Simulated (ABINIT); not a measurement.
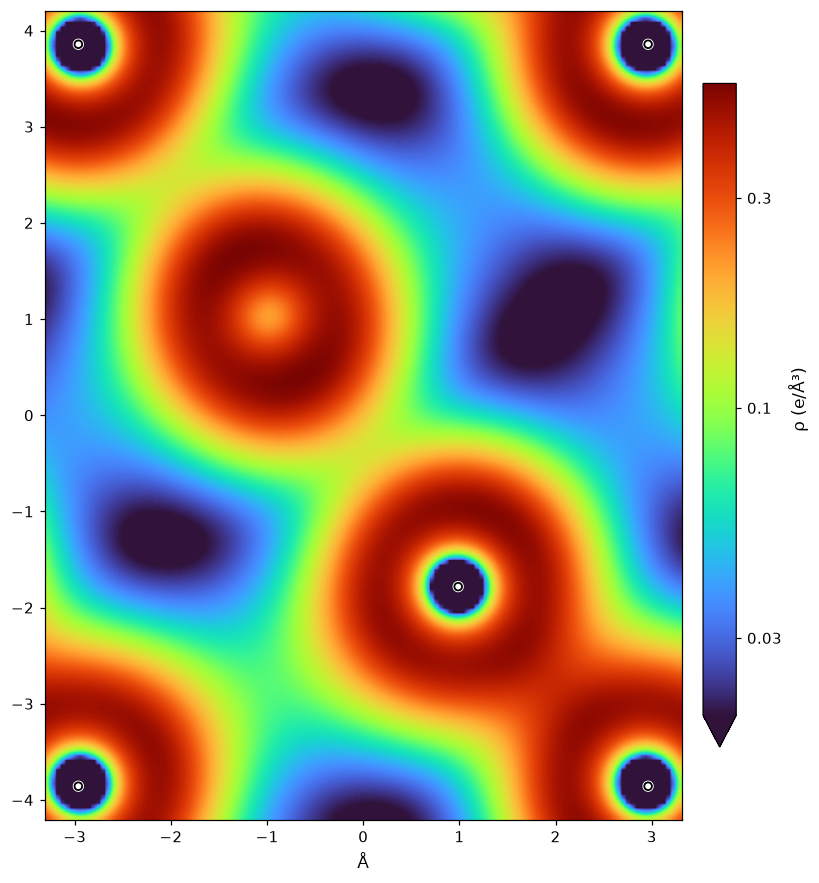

*Te. Valence pseudo-density on the (110) plane of the conventional cell. Circles mark the nuclei in the plane (Te).*

Space group P3₁21.

Level of theory: ABINIT Kohn-Sham DFT of a periodic cell, PBE, JTH PAW PBE v2.0 (ABINIT).

```
CELL_PARAMETERS angstrom
4.45400 0.00000 0.00000
-2.22700 3.85728 0.00000
0.00000 0.00000 5.92400
ATOMIC_POSITIONS crystal
Te 0.73100 0.73100 0.00000
Te 0.00000 0.26900 0.66667
Te 0.26900 0.00000 0.33333
```

What do the fields say about this system?

- The section cuts through Te sites.
- Atoms just off the plane (Te, 0.4 Å away) can leave unmarked features too.
- Te–Te (2.86 Å): ρ is about 0.38 e/Å³ halfway.
- Between the atoms the lowest density in this plane is 0.02 e/Å³.

Cost: the PBE single point behind this (3 atoms in its input) needed 13 s of wall time on one thread of Arm Neoverse V2. Command: `abinit run.abi > log 2>&1`. The host was shared with other jobs, which can slow a run.
